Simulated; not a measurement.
# CdS (Hawleyite): band edges against volume, part 2 of 3

How does the volume move the gap of CdS (Hawleyite)? The cell was relaxed beforehand at this level; its volume lies 3.9 % under that of the starting entry.

DFT LDA, scalar-relativistic, plane waves, PAW.

So far, gap on the ground-state mesh (eV): step 2 (tighter thresholds) 0.947; step 3 (another volume, V/V0 1.06) 0.824.

## Step 5: Effective masses, V/V0 1.06

The curvature is taken from levels at small steps around each extremum, in 13 directions and at two step lengths.

File input.yaml:

```yaml
crystal:
  lattice:
    - [0.0, 2.9347047883, 2.9347047883]
    - [2.9347047883, 0.0, 2.9347047883]
    - [2.9347047883, 2.9347047883, 0.0]
  atoms:
    - { symbol: Cd, position: [0.0, 0.0, 0.0] }
    - { symbol: S, position: [0.75, 0.75, 0.75] }
kpoints:
  mp_grid: { grid: [8, 8, 8] }
hamiltonian:
  xc: lda
scf:
  occupations: { method: gaussian, width: 0.01 }
  n_extra_bands: 8
output:
  eigenvalues: true
  eigenstates:
    kpoints:
      - [0.0, 0.0, 0.0]
      - [0.0, 0.003736582, 0.003736582]
      - [0.003736582, 0.0, 0.003736582]
      - [0.003736582, 0.003736582, 0.0]
      - [0.002642163, 0.002642163, 0.005284325]
      - [-0.002642163, 0.002642163, 0.0]
      - [0.002642163, 0.005284325, 0.002642163]
      - [-0.002642163, 0.0, 0.002642163]
      [... 98 more points cut here ...]
checkpoint:
  read: start.run
  write: ck
  compress: false
  write_wavefunctions: false
  write_every: 100000
```

Run with:

```
$ dft run input.yaml --threads 4 --pin off --max-ram 8192MiB --backend cpu --events-out ev --progress --plain --runs-dir out
```

Numbers of over 12 decimals in the logs are rounded to 6 here.

What it wrote:

```text
[...]
Crystal: 2 atoms, lattice volume = 50.550 Å³
Basis set: ecut = 420 eV, 965 PW (Γ)
Bands: 21, of which v1, the nominal top of the filled ones, is band 13 counted from 1 (12 counted from 0)
Symmetry: 24 space group operations
[...]
k-points: 29 of 512 (time reversal used)
[...]
SCF iter   2: F=-8988.612101 eV  HF=-8988.612101 eV  |F-HF|=4.78e-10  |Δ(HF+E_count)|=   4.46e-9  Δρ=2.06e-6  dr2=1.35e-9  ethr=5.24e-11  ⟨swp⟩=4.0  Hψ=1643  notcnv=0
SCF 1 converged in 2 iterations: F = -8988.612101 eV  dr2 = 1.35e-9
[...]
SCF converged after 2 iterations
Free energy (F): -8988.612101 eV
[...]
Internal energy: -8988.612101 eV  (E = F + TS)
E sigma→0 (E₀):  -8988.612101 eV
Fermi energy:    6.778004 eV
[...]
--- Band table (eV; the first three rows and the last of 29) ---
  k-point 0: bands = [... 9 lower, -0.8645, 6.3659, 6.3659, 6.3659, 7.1900, 12.7068, 12.7068, 12.7068, ... 4 higher]
  k-point 1: bands = [... 9 lower, -0.8656, 5.2827, 6.2453, 6.2453, 8.0865, 12.4236, 12.9021, 12.9021, ... 4 higher]
  k-point 2: bands = [... 9 lower, -0.8607, 3.8319, 5.9740, 5.9740, 8.8711, 12.3967, 13.2071, 13.2071, ... 4 higher]
  k-point 28: bands = [... 9 lower, -0.2556, 2.4453, 4.1170, 4.1905, 11.5437, 11.6011, 13.3208, 14.1562, ... 4 higher]
```

Elapsed: 2.2 s, on 4 threads of Arm Neoverse V2, shared host; peak memory 0.37 GiB; 8 s of CPU time.

This step gave:

```yaml
gap: 0.824 eV
least_direct_gap_at_the_extrema: 0.824 eV
```

Principal masses from central differences at 0.008 and 0.03 1/Å; none where several bands meet, where no mass tensor could be fitted or where the gap at the point is too small for a parabola. Band extrema:

```tsv
band	point	k1	k2	k3	valleys in the zone	degeneracy	E - E_VBM (eV)	direct gap there (eV)	m1 (m_e)	m2 (m_e)	m3 (m_e)	DOS mass of one valley (m_e)	conductivity mass (m_e)	non-parabolicity (1/eV)
conduction	Γ	0	0	0	1	1	0.824	0.824	0.0947	0.0947	0.0947	0.0947	0.0947	1.2
valence	Γ	0	0	0	1	3	0	0.824	-	-	-	-	-	-
```

Cartesian directions of the cell. Directional masses, by row:

```tsv
band	point	branch from the edge	offset from the edge (eV)	m along 100 (m_e)	m along 010 (m_e)	m along 001 (m_e)	m along 110 (m_e)	m along 101 (m_e)	m along 011 (m_e)	m along 111 (m_e)
conduction	Γ	1	0	0.0946	0.0946	0.0946	0.0947	0.0947	0.0947	0.0947
valence	Γ	1	0	0.767	0.767	0.767	3.32	3.32	3.32	1.58
valence	Γ	2	0	0.767	0.767	0.767	0.766	0.766	0.766	1.58
valence	Γ	3	0	0.0991	0.0991	0.0991	0.0902	0.0902	0.0902	0.0875
```

The band alignment (eV, zero at the valence-band maximum):

```tsv
	energy (eV)
conduction Γ	0.82
valence Γ	0.00
valence Γ	0.00
valence Γ	0.00
```

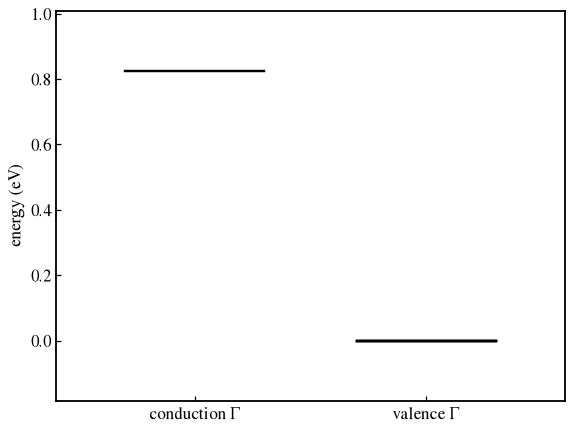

Band alignment.

At V/V0 = 1.06 the gap is 0.82 eV, from Γ to Γ.

## Step 6: Another volume, V/V0 1.03

The next volume of the series.

The cell differs from the one that the last finished run ended in (a 4.150 → 4.111 Å, b 4.150 → 4.111 Å, c 4.150 → 4.111 Å).

File input.yaml:

```yaml
crystal:
  lattice:
    - [0.0, 2.9067535205, 2.9067535205]
    - [2.9067535205, 0.0, 2.9067535205]
    - [2.9067535205, 2.9067535205, 0.0]
  atoms:
    - { symbol: Cd, position: [0.0, 0.0, 0.0] }
    - { symbol: S, position: [0.75, 0.75, 0.75] }
kpoints:
  mp_grid: { grid: [8, 8, 8] }
hamiltonian:
  xc: lda
scf:
  occupations: { method: gaussian, width: 0.02 }
output:
  forces: true
  stress: true
  eigenvalues: true
```

What it wrote:

```text
[...]
Crystal: 2 atoms, lattice volume = 49.120 Å³
Basis set: ecut = 420 eV, 941 PW (Γ)
Bands: 17, of which v1, the nominal top of the filled ones, is band 13 counted from 1 (12 counted from 0)
Symmetry: 24 space group operations
[...]
k-points: 29 of 512 (time reversal used)
[...]
--- Band table (eV; the first three rows and the last of 29) ---
  k-point 0: bands = [... 9 lower, -0.5267, 6.7718, 6.7718, 6.7718, 7.6570, 13.1064, 13.1064, 13.1064]
  k-point 1: bands = [... 9 lower, -0.5280, 5.6728, 6.6442, 6.6442, 8.5527, 12.8324, 13.3091, 13.3091]
  k-point 2: bands = [... 9 lower, -0.5228, 4.1714, 6.3578, 6.3578, 9.3356, 12.8342, 13.6232, 13.6232]
  k-point 28: bands = [... 9 lower, 0.1296, 2.7140, 4.3944, 4.4950, 12.0038, 12.0716, 13.7838, 14.5595]
[key lines of the parts left out:]
SCF converged after 6 iterations
Free energy (F): -8988.636147 eV
Fermi energy:    7.214646 eV
P = ⅓ Tr σ = -1.8768 GPa (-18.768 kbar)
```

It took 0.65 s on 4 threads; peak memory 0.36 GiB.

The run ends at a pressure of -1.88 GPa.

## Step 7: Bands over the whole zone, band mesh 14×14×14, V/V0 1.03

input.yaml, the sections that differ from step 6:

```yaml
kpoints:
  mp_grid: { grid: [8, 8, 8] }
  band_path:
    path:
      - [[0.0, 0.0, 0.0], [-0.5, -0.5, 0.0], [-0.375, -0.375, 0.25]]
      - [[-0.375, 0.0, 0.375], [0.0, 0.0, 0.0], [0.0, 0.0, 0.5], [-0.5, -0.25, 0.25], [-0.5, -0.5, 0.0]]
    npoints: 8
scf:
  occupations: { method: gaussian, width: 0.01 }
  n_extra_bands: 8
output:
  eigenvalues: true
  boltztrap: { nscf_kmesh: [14, 14, 14] }
checkpoint:
  read: start.run
  write: ck
  compress: false
  write_wavefunctions: false
  write_every: 100000
# crystal, hamiltonian: as in step 6
```

What it wrote:

```text
[...]
Crystal: 2 atoms, lattice volume = 49.120 Å³
Basis set: ecut = 420 eV, 941 PW (Γ)
Bands: 21, of which v1, the nominal top of the filled ones, is band 13 counted from 1 (12 counted from 0)
Symmetry: 24 space group operations
[...]
k-points: 29 of 512 (time reversal used)
[...]
--- Band table (eV; the first three rows and the last of 29) ---
  k-point 0: bands = [... 9 lower, -0.5269, 6.7718, 6.7718, 6.7718, 7.6570, 13.1063, 13.1063, 13.1063, ... 4 higher]
  k-point 1: bands = [... 9 lower, -0.5282, 5.6728, 6.6442, 6.6442, 8.5527, 12.8324, 13.3091, 13.3091, ... 4 higher]
  k-point 2: bands = [... 9 lower, -0.5229, 4.1713, 6.3577, 6.3577, 9.3356, 12.8342, 13.6232, 13.6232, ... 4 higher]
  k-point 28: bands = [... 9 lower, 0.1294, 2.7140, 4.3944, 4.4950, 12.0038, 12.0716, 13.7837, 14.5595, ... 4 higher]
[key lines of the parts left out:]
SCF converged after 2 iterations
Free energy (F): -8988.636147 eV
Fermi energy:    7.214434 eV
```

The job ended after 2.5 s (4 threads; peak memory 0.37 GiB; 9 s of CPU time).

## Step 8: Curvature at the band edges, V/V0 1.03

input.yaml, the sections that differ from step 7:

```yaml
kpoints:
  mp_grid: { grid: [8, 8, 8] }
output:
  eigenvalues: true
  eigenstates:
    kpoints:
      - [0.0, 0.0, 0.0]
      - [0.0, 0.003700994, 0.003700994]
      - [0.003700994, 0.0, 0.003700994]
      - [0.003700994, 0.003700994, 0.0]
      - [0.002616998, 0.002616998, 0.005233995]
      - [-0.002616998, 0.002616998, 0.0]
      - [0.002616998, 0.005233995, 0.002616998]
      - [-0.002616998, 0.0, 0.002616998]
      [... 98 more points cut here ...]
# crystal, hamiltonian, scf, checkpoint: as in step 7
```

What it wrote:

```text
[...]
Crystal: 2 atoms, lattice volume = 49.120 Å³
Basis set: ecut = 420 eV, 941 PW (Γ)
Bands: 21, of which v1, the nominal top of the filled ones, is band 13 counted from 1 (12 counted from 0)
Symmetry: 24 space group operations
[...]
k-points: 29 of 512 (time reversal used)
[...]
--- Band table (eV; the first three rows and the last of 29) ---
  k-point 0: bands = [... 9 lower, -0.5269, 6.7718, 6.7718, 6.7718, 7.6570, 13.1063, 13.1063, 13.1063, ... 4 higher]
  k-point 1: bands = [... 9 lower, -0.5282, 5.6728, 6.6442, 6.6442, 8.5527, 12.8324, 13.3091, 13.3091, ... 4 higher]
  k-point 2: bands = [... 9 lower, -0.5229, 4.1713, 6.3577, 6.3577, 9.3356, 12.8342, 13.6232, 13.6232, ... 4 higher]
  k-point 28: bands = [... 9 lower, 0.1294, 2.7140, 4.3944, 4.4950, 12.0038, 12.0716, 13.7837, 14.5595, ... 4 higher]
[key lines of the parts left out:]
SCF converged after 2 iterations
Free energy (F): -8988.636147 eV
Fermi energy:    7.214434 eV
```

The job ended after 2.1 s (4 threads; peak memory 0.37 GiB).

At V/V0 = 1.03 the gap is 0.89 eV, from Γ to Γ, against 0.82 eV (Γ to Γ) at 1.06.

## Step 9: Another volume, V/V0 0.97

The next volume of the series.

The cell differs from the one that the last finished run ended in (a 4.111 → 4.029 Å, b 4.111 → 4.029 Å, c 4.111 → 4.029 Å).

File input.yaml:

```yaml
crystal:
  lattice:
    - [0.0, 2.8491788401, 2.8491788401]
    - [2.8491788401, 0.0, 2.8491788401]
    - [2.8491788401, 2.8491788401, 0.0]
  atoms:
    - { symbol: Cd, position: [0.0, 0.0, 0.0] }
    - { symbol: S, position: [0.75, 0.75, 0.75] }
kpoints:
  mp_grid: { grid: [8, 8, 8] }
hamiltonian:
  xc: lda
scf:
  occupations: { method: gaussian, width: 0.02 }
output:
  forces: true
  stress: true
  eigenvalues: true
```

What it wrote:

```text
[...]
Crystal: 2 atoms, lattice volume = 46.258 Å³
Basis set: ecut = 420 eV, 893 PW (Γ)
Bands: 17, of which v1, the nominal top of the filled ones, is band 13 counted from 1 (12 counted from 0)
Symmetry: 24 space group operations
[...]
k-points: 29 of 512 (time reversal used)
[...]
P = ⅓ Tr σ = 2.2268 GPa (22.268 kbar)
--- Band table (eV; the first three rows and the last of 29) ---
  k-point 0: bands = [... 9 lower, 0.1990, 7.6681, 7.6681, 7.6681, 8.6771, 13.9743, 13.9743, 13.9743]
  k-point 1: bands = [... 9 lower, 0.1972, 6.5335, 7.5248, 7.5248, 9.5707, 13.7217, 14.1933, 14.1933]
  k-point 2: bands = [... 9 lower, 0.2032, 4.9231, 7.2042, 7.2042, 10.3458, 13.7873, 14.5269, 14.5269]
  k-point 28: bands = [... 9 lower, 0.9639, 3.3063, 5.0015, 5.1686, 12.8843, 13.2153, 14.7861, 15.4394]
[key lines of the parts left out:]
SCF converged after 6 iterations
Free energy (F): -8988.635066 eV
Fermi energy:    8.172821 eV
```

Elapsed: 0.56 s, on 4 threads; peak memory 0.36 GiB; 1.7 s of CPU time.

The run ends at a pressure of 2.23 GPa.

## Step 10: Bands over the whole zone, band mesh 14×14×14, V/V0 0.97

input.yaml, the sections that differ from step 9:

```yaml
kpoints:
  mp_grid: { grid: [8, 8, 8] }
  band_path:
    path:
      - [[0.0, 0.0, 0.0], [-0.5, -0.5, 0.0], [-0.375, -0.375, 0.25]]
      - [[-0.375, 0.0, 0.375], [0.0, 0.0, 0.0], [0.0, 0.0, 0.5], [-0.5, -0.25, 0.25], [-0.5, -0.5, 0.0]]
    npoints: 8
scf:
  occupations: { method: gaussian, width: 0.01 }
  n_extra_bands: 8
output:
  eigenvalues: true
  boltztrap: { nscf_kmesh: [14, 14, 14] }
checkpoint:
  read: start.run
  write: ck
  compress: false
  write_wavefunctions: false
  write_every: 100000
# crystal, hamiltonian: as in step 9
```

What it wrote:

```text
[...]
Crystal: 2 atoms, lattice volume = 46.258 Å³
Basis set: ecut = 420 eV, 893 PW (Γ)
Bands: 21, of which v1, the nominal top of the filled ones, is band 13 counted from 1 (12 counted from 0)
Symmetry: 24 space group operations
[...]
k-points: 29 of 512 (time reversal used)
[...]
--- Band table (eV; the first three rows and the last of 29) ---
  k-point 0: bands = [... 9 lower, 0.1988, 7.6680, 7.6680, 7.6680, 8.6771, 13.9742, 13.9742, 13.9742, ... 4 higher]
  k-point 1: bands = [... 9 lower, 0.1970, 6.5335, 7.5247, 7.5247, 9.5706, 13.7217, 14.1933, 14.1933, ... 4 higher]
  k-point 2: bands = [... 9 lower, 0.2030, 4.9230, 7.2042, 7.2042, 10.3457, 13.7873, 14.5269, 14.5269, ... 4 higher]
  k-point 28: bands = [... 9 lower, 0.9637, 3.3062, 5.0015, 5.1685, 12.8843, 13.2152, 14.7861, 15.4394, ... 4 higher]
[key lines of the parts left out:]
SCF converged after 2 iterations
Free energy (F): -8988.635066 eV
Fermi energy:    8.172608 eV
```

The job ended after 2.2 s (4 threads; peak memory 0.37 GiB; 7.9 s of CPU time).

Electronic bands along the path, in eV, zero at the Fermi level of the run; v1 is the highest filled band, c1 the lowest empty one:

```tsv
point	v3	v2	v1	c1	c2
Γ	-0.51	-0.51	-0.51	0.50	5.80
X	-4.88	-2.68	-2.68	2.69	3.71
U	-4.90	-3.43	-2.28	3.48	4.92
jump to K	-4.90	-3.43	-2.28	3.48	4.92
Γ	-0.51	-0.51	-0.51	0.50	5.80
L	-5.47	-1.38	-1.38	2.35	6.31
W	-4.87	-3.17	-3.00	4.71	5.04
X	-4.88	-2.68	-2.68	2.69	3.71
```

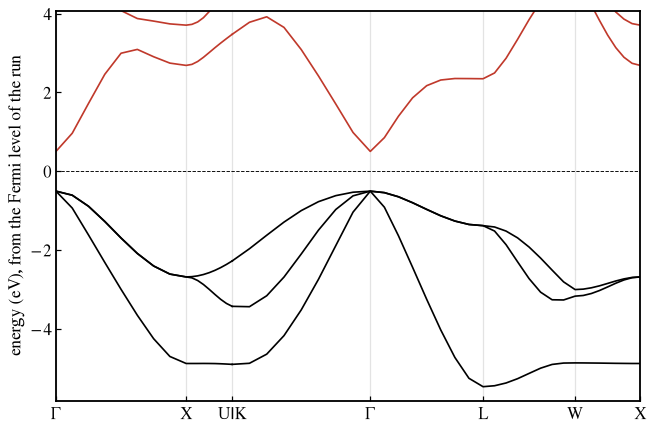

Electronic bands along the path; lines of filled and empty bands in two colours.

The path shows a direct gap of 1.01 eV (valence top at Γ, conduction bottom at Γ).

## Step 11: Effective masses, V/V0 0.97

input.yaml, the sections that differ from step 10:

```yaml
kpoints:
  mp_grid: { grid: [8, 8, 8] }
output:
  eigenvalues: true
  eigenstates:
    kpoints:
      - [0.0, 0.0, 0.0]
      - [0.0, 0.003627687, 0.003627687]
      - [0.003627687, 0.0, 0.003627687]
      - [0.003627687, 0.003627687, 0.0]
      - [0.002565162, 0.002565162, 0.005130324]
      - [-0.002565162, 0.002565162, 0.0]
      - [0.002565162, 0.005130324, 0.002565162]
      - [-0.002565162, 0.0, 0.002565162]
      [... 98 more points cut here ...]
# crystal, hamiltonian, scf, checkpoint: as in step 10
```

What it wrote:

```text
[...]
Crystal: 2 atoms, lattice volume = 46.258 Å³
Basis set: ecut = 420 eV, 893 PW (Γ)
Bands: 21, of which v1, the nominal top of the filled ones, is band 13 counted from 1 (12 counted from 0)
Symmetry: 24 space group operations
[...]
k-points: 29 of 512 (time reversal used)
[...]
--- Band table (eV; the first three rows and the last of 29) ---
  k-point 0: bands = [... 9 lower, 0.1988, 7.6680, 7.6680, 7.6680, 8.6771, 13.9742, 13.9742, 13.9742, ... 4 higher]
  k-point 1: bands = [... 9 lower, 0.1970, 6.5335, 7.5247, 7.5247, 9.5706, 13.7217, 14.1933, 14.1933, ... 4 higher]
  k-point 2: bands = [... 9 lower, 0.2030, 4.9230, 7.2042, 7.2042, 10.3457, 13.7873, 14.5269, 14.5269, ... 4 higher]
  k-point 28: bands = [... 9 lower, 0.9637, 3.3062, 5.0015, 5.1685, 12.8843, 13.2152, 14.7861, 15.4394, ... 4 higher]
[key lines of the parts left out:]
SCF converged after 2 iterations
Free energy (F): -8988.635066 eV
Fermi energy:    8.172608 eV
```

Run time: 1.9 s. Hardware: 4 threads; peak memory 0.37 GiB; 6.9 s of CPU time.

Principal masses from central differences at 0.008 and 0.03 1/Å; none where several bands meet, where no mass tensor could be fitted or where the gap at the point is too small for a parabola. Band extrema:

```tsv
band	point	k1	k2	k3	valleys in the zone	degeneracy	E - E_VBM (eV)	direct gap there (eV)	m1 (m_e)	m2 (m_e)	m3 (m_e)	DOS mass of one valley (m_e)	conductivity mass (m_e)	non-parabolicity (1/eV)
conduction	Γ	0	0	0	1	1	1.009	1.009	0.11	0.11	0.11	0.11	0.11	0.99
valence	Γ	0	0	0	1	3	0	1.009	-	-	-	-	-	-
```

At V/V0 = 0.97 the gap is 1.01 eV, from Γ to Γ, against 0.89 eV (Γ to Γ) at 1.03.

## Step 12: Another volume, V/V0 0.94

The next volume of the series.

The cell differs from the one that the last finished run ended in (a 4.029 → 3.987 Å, b 4.029 → 3.987 Å, c 4.029 → 3.987 Å).

File input.yaml:

```yaml
crystal:
  lattice:
    - [0.0, 2.8194977354, 2.8194977354]
    - [2.8194977354, 0.0, 2.8194977354]
    - [2.8194977354, 2.8194977354, 0.0]
  atoms:
    - { symbol: Cd, position: [0.0, 0.0, 0.0] }
    - { symbol: S, position: [0.75, 0.75, 0.75] }
kpoints:
  mp_grid: { grid: [8, 8, 8] }
hamiltonian:
  xc: lda
scf:
  occupations: { method: gaussian, width: 0.02 }
output:
  forces: true
  stress: true
  eigenvalues: true
```

What it wrote:

```text
[...]
Crystal: 2 atoms, lattice volume = 44.828 Å³
Basis set: ecut = 420 eV, 893 PW (Γ)
Bands: 17, of which v1, the nominal top of the filled ones, is band 13 counted from 1 (12 counted from 0)
Symmetry: 24 space group operations
[...]
k-points: 29 of 512 (time reversal used)
[...]
P = ⅓ Tr σ = 4.8587 GPa (48.587 kbar)
--- Band table (eV; the first three rows and the last of 29) ---
  k-point 0: bands = [... 9 lower, 0.5896, 8.1640, 8.1640, 8.1640, 9.2353, 14.4468, 14.4468, 14.4468]
  k-point 1: bands = [... 9 lower, 0.5876, 7.0093, 8.0118, 8.0118, 10.1273, 14.2067, 14.6749, 14.6749]
  k-point 2: bands = [... 9 lower, 0.5941, 5.3402, 7.6721, 7.6721, 10.8960, 14.3076, 15.0190, 15.0190]
  k-point 28: bands = [... 9 lower, 1.4170, 3.6336, 5.3345, 5.5420, 13.3668, 13.8358, 15.3297, 15.9207]
[key lines of the parts left out:]
SCF converged after 6 iterations
Free energy (F): -8988.603755 eV
Fermi energy:    8.699832 eV
```

The job ended after 0.56 s (4 threads; peak memory 0.36 GiB).

The run ends at a pressure of 4.86 GPa.

## Step 13: Bands over the whole zone, band mesh 14×14×14, V/V0 0.94

input.yaml, the sections that differ from step 12:

```yaml
kpoints:
  mp_grid: { grid: [8, 8, 8] }
  band_path:
    path:
      - [[0.0, 0.0, 0.0], [-0.5, -0.5, 0.0], [-0.375, -0.375, 0.25]]
      - [[-0.375, 0.0, 0.375], [0.0, 0.0, 0.0], [0.0, 0.0, 0.5], [-0.5, -0.25, 0.25], [-0.5, -0.5, 0.0]]
    npoints: 8
scf:
  occupations: { method: gaussian, width: 0.01 }
  n_extra_bands: 8
output:
  eigenvalues: true
  boltztrap: { nscf_kmesh: [14, 14, 14] }
checkpoint:
  read: start.run
  write: ck
  compress: false
  write_wavefunctions: false
  write_every: 100000
# crystal, hamiltonian: as in step 12
```

What it wrote:

```text
[...]
Crystal: 2 atoms, lattice volume = 44.828 Å³
Basis set: ecut = 420 eV, 893 PW (Γ)
Bands: 21, of which v1, the nominal top of the filled ones, is band 13 counted from 1 (12 counted from 0)
Symmetry: 24 space group operations
[...]
k-points: 29 of 512 (time reversal used)
[...]
--- Band table (eV; the first three rows and the last of 29) ---
  k-point 0: bands = [... 9 lower, 0.5895, 8.1639, 8.1639, 8.1639, 9.2353, 14.4468, 14.4468, 14.4468, ... 4 higher]
  k-point 1: bands = [... 9 lower, 0.5875, 7.0092, 8.0117, 8.0117, 10.1273, 14.2066, 14.6749, 14.6749, ... 4 higher]
  k-point 2: bands = [... 9 lower, 0.5939, 5.3401, 7.6721, 7.6721, 10.8960, 14.3076, 15.0190, 15.0190, ... 4 higher]
  k-point 28: bands = [... 9 lower, 1.4169, 3.6336, 5.3345, 5.5420, 13.3668, 13.8358, 15.3297, 15.9207, ... 4 higher]
[key lines of the parts left out:]
SCF converged after 2 iterations
Free energy (F): -8988.603755 eV
Fermi energy:    8.699638 eV
```

It took 2.1 s on 4 threads; peak memory 0.36 GiB; 7.7 s of CPU time.

[end of part 2 of 3]

[Launcher and loader lines and one remark on files are left out of these logs.]

[Logs are printed without paths, hosts, clocks, repeated set-up lines and the standing remarks that a program may print on its own settings, such as how far it seeks lower states.]

[Hosts, paths, dates, database ids (printed as entryN), source tags and the programs' standing remarks are cut or masked in the printed files.]
